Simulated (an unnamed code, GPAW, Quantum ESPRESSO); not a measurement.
# Monolayer T-TiI2: surface electronic structure, part 7 of 7

Aim: the bands that angle-resolved photoemission would see on monolayer T-TiI2, and the vacuum level. Spin–orbit coupling is left out of the bands unless a step names it.

unnamed code, Quantum ESPRESSO 7.5 and GPAW 26.7.0; DFT, LDA, plane-wave PAW, default files, scalar-relativistic (the session's first sound run).

So far, work function, upper face (eV): step 3 (relaxing the atoms, LDA) 3.72; step 4 (layer-resolved bands, DOS and potential, LDA) 3.72; step 5 (with PBEsol) 3.51; step 7 (Quantum ESPRESSO: planar potential) 3.74.

## (10) GPAW, plane waves

This step: DFT, LDA, PAW datasets of GPAW, plane waves, scalar-relativistic (GPAW 26.7.0).

GPAW, with its own PAW datasets and plane waves, is a further check on the main run's cell.

Contents of run.py:

```python
import json
import numpy as np
from ase import Atoms
from ase.parallel import paropen
from gpaw import GPAW, PW, FermiDirac, Mixer, MixerDif, setup_paths

atoms = Atoms(['I', 'Ti', 'I'],
              cell=[[3.86044, -0.0, 0.0], [-1.93022, 3.343239, 0.0], [0.0, 0.0, 18.526506]],
              scaled_positions=[[0.333333, 0.666667, 0.589723], [-0.0, -0.0, 0.5], [0.666667, 0.333333, 0.410277]],
              pbc=(True, True, True))
params = dict(mode=PW(420),
              xc='LDA',
              kpts={'size': (12, 12, 1), 'gamma': True},
              occupations=FermiDirac(0.05),
              nbands=-8,
              maxiter=200,
              txt='gs.txt',
              mixer=Mixer(0.05, 8, 80))
atoms.calc = calc = GPAW(**params)
atoms.get_potential_energy()
ef = calc.get_fermi_level()
nk, ns = len(calc.get_ibz_k_points()), calc.get_number_of_spins()
out = dict(free=atoms.get_potential_energy(force_consistent=True), ef=ef, nel=calc.get_number_of_electrons(), cell=atoms.cell[:], frac=atoms.get_scaled_positions(wrap=False),
           eig=[[calc.get_eigenvalues(k, s) for k in range(nk)] for s in range(ns)], forces=atoms.get_forces(apply_constraint=False))
out['v'] = calc.get_electrostatic_potential().mean(axis=(0, 1))
out['site_potential'] = calc.get_atomic_electrostatic_potentials()
dos = calc.dos(shift_fermi_level=False)
e = ef + np.arange(-30, 12, 0.05)
out['e'], out['dos'] = e - ef, dos.raw_dos(e, width=0.15)
kpts = [[0.333333, 0.333333, 0.0], [0.316667, 0.316667, 0.0], [0.3, 0.3, 0.0], [0.283333, 0.283333, 0.0], ..., [0.35, 0.3, 0.0]]  # list cut here
bands = calc.fixed_density(kpts=kpts, symmetry='off', txt='bands.txt', convergence={'bands': -2})
out['band_e'] = [[bands.get_eigenvalues(k, s) for k in range(len(kpts))] for s in range(ns)]
bands.write('bands.gpw', mode='all')
with paropen('out.json', 'w') as f:
    json.dump(out, f, default=lambda a: a.tolist())
```

Launch:

```console
$ OMP_NUM_THREADS=1 mpirun -n 4 gpaw python run.py > run.log
```

Numbers of over 12 decimals in the logs are rounded to 6 here.

The log of the run:

```text
__  _  _
 | _ |_)|_||  |
 |__||  | ||/\| - 26.7.0

units:  Angstrom and eV
cores:  4
OpenMP: True

Versions:

Paths:

Git-hashes:

OMP_NUM_THREADS: 1

Environment variables:
  GPAW_CPUPY:          False
  GPAW_DEBUG:          False
  GPAW_MPI_BACKEND:    cgpaw
  GPAW_MPI_OPTIONS:    None
  GPAW_NO_C_EXTENSION: False
  GPAW_NO_GPU_MPI:     False
  GPAW_TRACE:          False
  GPAW_USE_GPUS:       False

Input parameters:
  mode=PW(ecut=420.0),
  kpts=MonkhorstPack(size=(12, 12, 1), gamma=True),
  maxiter=200,
  mixer=Pulay(name='pulay', nmaxold=8, beta=0.05, weight=80, sigma=0.015, g_ss=None),
  nbands=-8,
  occupations=Occupations(name='fermi-dirac', width=0.05, fixmagmom=False),
  xc=XC(name='LDA')

Diagonalizing LCAO Hamiltonian
Converting LCAO to pw mode

         I

       Ti

             I

Atoms  # Å, Bohr magnetons
|   | symbol |         x |        y |         z |    initial magnetic moments |
|---|--------|-----------|----------|-----------|-----------------------------|
| 0 |      I | -0.000002 | 2.228827 | 10.925507 | ( 0.0000,  0.0000,  0.0000) |
| 1 |     Ti |  0.000000 | 0.000000 |  9.263253 | ( 0.0000,  0.0000,  0.0000) |
| 2 |      I |  1.930222 | 1.114412 |  7.600999 | ( 0.0000,  0.0000,  0.0000) |

Unit cell  # Å
| periodic |         x |         y |         z |   lengths |     angles |
|----------|-----------|-----------|-----------|-----------|------------|
|      yes |  3.860440 | -0.000000 |  0.000000 |  3.860440 |  90.000000 |
|      yes | -1.930220 |  3.343239 |  0.000000 |  3.860440 |  90.000000 |
|      yes |  0.000000 |  0.000000 | 18.526506 | 18.526506 | 120.000001 |

Number of symmetries: 2
Symmetry operations  # r_c * U_cc + t_c -> r_c
|   | kind |            matrix            |
|---|------|------------------------------|
| 0 |  E   |  1, 0, 0,  0, 1, 0,  0, 0, 1 |
| 1 |  i   | -1, 0, 0,  0,-1, 0,  0, 0,-1 |

BZ-sampling:
  Number of BZ points: 144
  Number of IBZ points: 74

  Monkhorst-Pack size: [12, 12, 1]
  Monkhorst-Pack shift: [0.041667, 0.041667, 0.0]

K-points  # in reciprocal-cell coordinates
|     |                                coordinates |     weight |
|-----|--------------------------------------------|------------|
|   0 | ( -0.00000000,  -0.00000000,   0.00000000) | 0.00694444 |
|   1 | ( -0.00000000,   0.08333333,   0.00000000) | 0.01388889 |
|   2 | ( -0.00000000,   0.16666667,   0.00000000) | 0.01388889 |
|   3 | ( -0.00000000,   0.25000000,   0.00000000) | 0.01388889 |
|   4 | ( -0.00000000,   0.33333333,   0.00000000) | 0.01388889 |
|   5 | ( -0.00000000,   0.41666667,   0.00000000) | 0.01388889 |
|   6 | ( -0.00000000,   0.50000000,   0.00000000) | 0.00694444 |
|   7 | (  0.08333333,  -0.41666667,   0.00000000) | 0.01388889 |
|   8 | (  0.08333333,  -0.33333333,   0.00000000) | 0.01388889 |
|   9 | (  0.08333333,  -0.25000000,   0.00000000) | 0.01388889 |
| ... |                                            |            |
|  73 | (  0.50000000,   0.50000000,   0.00000000) | 0.00694444 |

Plane wave coefficients: 4715
Cutoff: 420.0 eV

Spin-components: 1 (collinear spins)
Bands:           21
Projectors:      16
Spin-degeneracy: 2
Datatype:        complex128

  Storage: CPU
  Wave functions: 116_686_752 bytes (29_171_688 per core)
  Projectors: 127_799_776 bytes (31_949_944 per core)

Parallelization:
  kpt:    4
  domain: 1
  band:   1

Density:
  Valence electrons: 26.0
  Components: 1
  Grid points: [20 20 90]
  Charge: 0.0  # |e|

Potential:
  Grid points: [20 20 90]

species:
  I:
    name:    Iodine
    Z:       53.0
    valence: 7
    core:    46
    charge:  0.0  # [|e|]
    file:    I.LDA.gz
    compensation charges:
      type: gauss
      rc: 0.37  # [Å]
      lmax: 2
    cutoffs:
      filter: 2.06  # [Å]
      core: 2.90  # [Å]
    projectors
    | kind |    occ | energy [eV] | rcut [Å] |
    |------|--------|-------------|----------|
    |   5s |  2.000 |     -17.626 |    1.164 |
    |   5p |  5.000 |      -7.241 |    1.164 |
    |    s |        |       9.585 |    1.164 |
    |    p |        |      19.970 |    1.164 |
    |    d |        |       0.000 |    1.164 |

    Using partial waves for I as LCAO basis

  Ti:
    name:    Titanium
    Z:       22.0
    valence: 12
    core:    10
    charge:  0.0  # [|e|]
    file:    Ti.LDA.gz
    compensation charges:
      type: gauss
      rc: 0.38  # [Å]
      lmax: 2
    cutoffs:
      filter: 2.23  # [Å]
      core: 1.02  # [Å]
    projectors
    | kind |    occ | energy [eV] | rcut [Å] |
    |------|--------|-------------|----------|
    |   3s |  2.000 |     -62.257 |    1.270 |
    |   4s |  2.000 |      -4.593 |    1.270 |
    |   3p |  6.000 |     -38.791 |    1.058 |
    |   4p |  0.000 |      -1.536 |    1.058 |
    |   3d |  2.000 |      -4.463 |    1.058 |
    |    d |        |      22.748 |    1.058 |

    Using partial waves for Ti as LCAO basis

Reference energy: -409940.919517  # eV

eigensolver:
  PPCG
  Converge bands: occupied
  niter=2

density mixing:
  Pulay-Mixer
  Linear mixing parameters: 0.05
  Old densities: 8
  Fourier metric: weight=80, sigma=0.015

occupation numbers:
  Fermi-Dirac:
    width: 0.0500  # eV

poisson solver:
  ecut: 3360.0  # eV

xc functional:
  name: None

convergence criteria:
- Maximum [total energy] change in last 3 cyles: 0.0005 eV / valence electron
- Maximum integral of absolute [dens]ity change: 0.0001 electrons / valence electron
- Maximum integral of absolute [eigenst]ate change: 4e-08 eV^2 / valence electron
maximum number of iterations: 200

SCF iterations
|iter     |      energy | eigst |  dens |
|---------|-------------|-------|-------|
|iter:   1|  -13.634016 | +0.09 |       |
|iter:   2|  -13.474955 | -1.61 | -1.20 |
|iter:   3|  -13.306735 | -1.74 | -1.31 |
|iter:   4|  -13.285777 | -2.66 | -1.53 |
|iter:   5|  -13.268291 | -2.11 | -1.68 |
|iter:   6|  -13.268977 | -3.65 | -2.02 |
|iter:   7|  -13.265411c| -2.44 | -2.11 |
|iter:   8|  -13.263920c| -3.82 | -2.41 |
|iter:   9|  -13.263211c| -3.35 | -2.55 |
|iter:  10|  -13.263133c| -4.36 | -3.08 |
|iter:  11|  -13.263135c| -5.26 | -3.18 |
|iter:  12|  -13.263132c| -5.72 | -3.74 |
|iter:  13|  -13.263134c| -6.13 | -4.20c|
|iter:  14|  -13.263132c| -6.52 | -4.22c|
|iter:  15|  -13.263132c| -7.38 | -4.83c|
|iter:  16|  -13.263132c| -7.54c| -4.82c|

Converged in 16 steps
Energy contributions relative to reference atoms: (reference = -409940.919517)

Energy contributions:
  Kinetic:          19.121057
  Coulomb:         -16.681690
  Zero:             -0.110706
  External:          0.000000
  Xc:              -15.579506
  Entropy:          -0.024573
  Spinorbit:         0.000000
  ----------------------------
  Free energy:     -13.275418
  Extrapolated:    -13.263132

dipole moment: (-6.126151, -10.610804, 0.000165)  # |e|*Ang

Fermi level: 0.140
Eigenvalues  # (at kpt = [-0.000, -0.000, 0.000])
| band index |      eig [eV] | occ [0-2] |
|------------|---------------|-----------|
|          0 |       -56.933 |     2.000 |
|        ... |               |           |
|          7 |        -3.594 |     2.000 |
|          8 |        -3.558 |     2.000 |
|          9 |        -3.558 |     2.000 |
|         10 |        -2.108 |     2.000 |
|         11 |        -2.108 |     2.000 |
|         12 |        -0.059 |     1.964 |
|         13 |        -0.059 |     1.964 |
|         14 |         0.062 |     1.655 |
|         15 |         1.750 |     0.000 |
|         16 |         1.751 |     0.000 |
|         17 |         2.634 |     0.000 |
|         18 |         3.421 |     0.000 |
|         19 |         3.449 |     0.000 |
|         20 |         3.960 |     0.000 |

No gap
No difference between direct/indirect transitions

Forces  # eV/Ang
|        x |        y |        z |
|----------|----------|----------|
|  0.00001 | -0.00004 |  0.14844 |  # I    0
|  0.00000 |  0.00000 |  0.00000 |  # Ti   1
| -0.00001 |  0.00004 | -0.14844 |  # I    2

```

Hardware: 4 MPI ranks of Intel Xeon Platinum 8488C (Sapphire Rapids), shared host.

This step gave:

```
free energy               : -13.28 eV
Fermi energy              : 0.1403 eV
work function, upper face : 3.718 eV
work function, lower face : 3.718 eV
DOS at the Fermi level    : 3.024 states/eV/cell
```

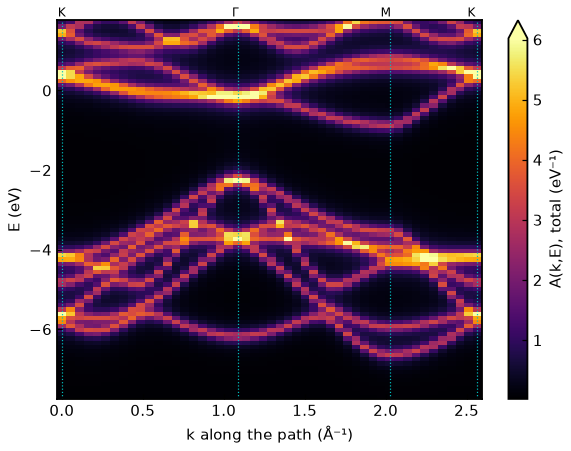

A(k,E), total over k along the path and E. Zero: Fermi level.

Peaks of A(k,E) at the labelled points: for each region the eleven nearest the zero at most, each over 6 % of that point's highest, and the highest may be left out; weight and spread sum the levels within three half widths or 0.3 eV, so near peaks share levels. Peaks of the spectral function, the first 40 of 54 rows:

```csv
point,weight on,E (eV),A (1/eV),weight near the peak,rms spread of levels (eV)
K,total,-5.82,4.436,3,0.102
K,total,-5.62,6.985,3,0.102
K,total,-4.82,3.472,1,0
K,total,-4.18,6.443,2,0
K,total,0.44,7.473,3,0.069
K,total,1.46,6.448,2,0
K,top,-5.82,1.485,0.984,0.103
K,top,-5.62,2.261,0.984,0.103
K,top,-4.82,1.371,0.403,0
K,top,-4.18,1.89,0.584,0
K,top,0.44,0.695,0.254,0.062
K,top,1.46,1.052,0.328,0
K,middle,-5.62,0.837,0.325,0.092
K,middle,-4.18,1.193,0.375,0
K,middle,0.44,4.484,1.788,0.068
K,middle,1.46,2.751,0.85,0
Γ,total,-6.18,3.202,1,0
Γ,total,-3.7,9.253,3,0.017
Γ,total,-2.24,6.4,2,0
Γ,total,-0.18,7.745,3,0.057
Γ,total,1.62,6.397,2,0
Γ,top,-6.18,0.838,0.261,0
Γ,top,-3.72,2.632,0.852,0.017
Γ,top,-2.24,2.487,0.781,0
Γ,top,-0.1,0.798,0.317,0.059
Γ,top,1.62,1.701,0.532,0
Γ,middle,-6.18,0.948,0.297,0
Γ,middle,-3.7,1.609,0.514,0.014
Γ,middle,-0.2,3.801,1.346,0.048
Γ,middle,1.62,2.299,0.723,0
M,total,-4.32,4.644,2,0.07
M,total,-4.22,4.779,3,0.173
M,total,-3.94,3.952,2,0.138
M,total,-3.56,3.516,1,0
M,total,-0.88,3.232,1,0
M,total,0.6,3.778,2,0.115
M,total,0.82,3.791,2,0.115
M,total,1.72,3.742,2,0.124
M,top,-6.64,1.061,0.325,0
M,top,-5.94,1.171,0.36,0
```

From the Fermi level. Planar mean, electrostatic potential against z:

```csv
z (Å),"planar mean, electrostatic potential (eV)"
0,3.72
2,3.72
4,3.72
6,3.18
8,-11.9
10,-4.72
12,1.17
14,3.71
16,3.72
18,3.72
```

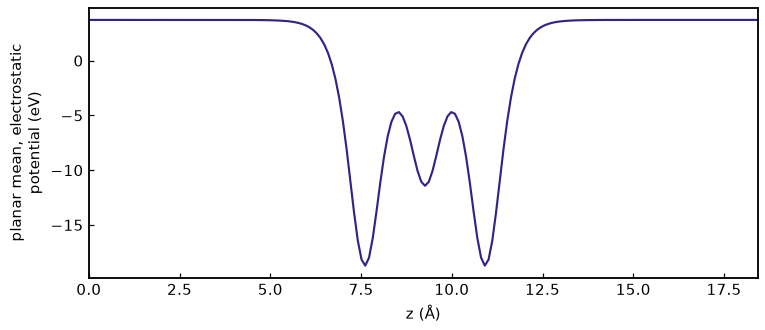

Planar mean, electrostatic potential against z.

The DOS has structure finer than the step of the table below, so its rows give means over 1 eV, whole bins alone (the curve runs from -16.5 to 3 eV). Peaks (eV: height): -14.2: 7.72, -5.7: 5.33, -3.8: 5.99, 0.6: 6.12, 1.2: 4.68.

DOS against E, zero at the Fermi level; means over each step:

```csv
E (eV),DOS (states/eV/cell)
-16,1.0e-4
-15,1.000
-14,3.00
-13,0
-12,0
-11,0
-10,0
-9,0
-8,0
-7,0.178
-6,3.03
-5,2.27
-4,5.04
-3,1.37
-2,0.103
-1,0.640
0,3.33
1,4.12
2,1.91
```

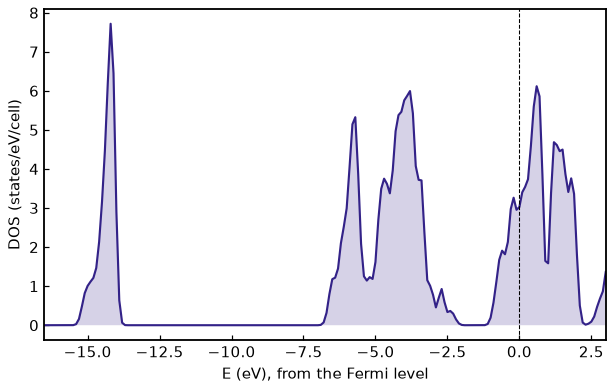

DOS against E.

Levels are drawn here with a half width of 0.1 eV, so heights of A(k,E) don't compare between steps with other widths.

## (11) The programs side by side

Each program ran the same cell and functional with its own potentials and basis. Levels are from each run's zero of energy.

```csv
quantity,unnamed code,QE,GPAW
"work function, upper face (eV)",3.72,3.74,3.72
level at K (eV),-4.17,-4.17,-4.19
level at K (eV),0.29,0.29,0.30
level at K (eV),0.44,0.44,0.44
level at K (eV),1.45,1.46,1.46
level at Γ (eV),-2.22,-2.22,-2.25
level at Γ (eV),-0.20,-0.20,-0.20
level at Γ (eV),-0.08,-0.08,-0.08
level at Γ (eV),1.61,1.62,1.61
level at M (eV),-0.87,-0.88,-0.88
level at M (eV),0.59,0.59,0.59
level at M (eV),0.82,0.82,0.82
level at M (eV),1.72,1.73,1.72
```

## (12) Results

| Quantity | Value |
| --- | --- |
| work function | 3.72 eV |

In words: The Fermi level of monolayer T-TiI2 lies 3.72 eV below the vacuum. At 21.2 eV the valence spectrum has its highest listed peaks within 10.8 eV at 0.2 eV (Ti 3d), 3.9 eV (I 5p) and 5.7 eV (I 5p). At 1486.7 eV the valence spectrum has its highest listed peaks within 13 eV at 3.9 eV (I 5p) and 5.8 eV (I 5p). The shell named is the one with most of the intensity, cross sections included, not always the one with most states there. In the main run, from 1486.7 eV towards hard X-rays the I 5s share grows by 16 points, as its cross section falls more slowly with photon energy than those of the shells it gains on. With PBEsol, the work function moves from 3.72 to 3.51 eV. The plane-wave programs agree on the work function, upper face to 0.02 eV. Over the 12 levels in this table, those of QE differ from the unnamed code's by 0.003 eV on average and 0.007 eV at most, matching each to the nearest level within 0.3 eV. Over the 12 levels in this table, those of GPAW differ from the unnamed code's by 0.006 eV on average and 0.027 eV at most, matching each to the nearest level within 0.3 eV. The structure comes from a computed Materials Project entry, not from a measurement. The in-plane lattice is the parent's, not this functional's own. Small or evenly spaced maxima in the DOS and spectra can be ripples of the k-mesh. Spin–orbit coupling is left out, which matters for the heavy atoms here.

[Logs are printed without paths, hosts, clocks, repeated set-up lines and the standing remarks that a program may print on its own settings, such as how far it seeks lower states.]

[Hosts, paths, dates, database ids (printed as entryN), source tags and the programs' standing remarks are cut or masked in the printed files.]

[Maps of the electrostatic potential energy from the unnamed code leave out the sawtooth potential of an applied field or a dipole correction, so their vacuum need not be flat; work functions include it.]
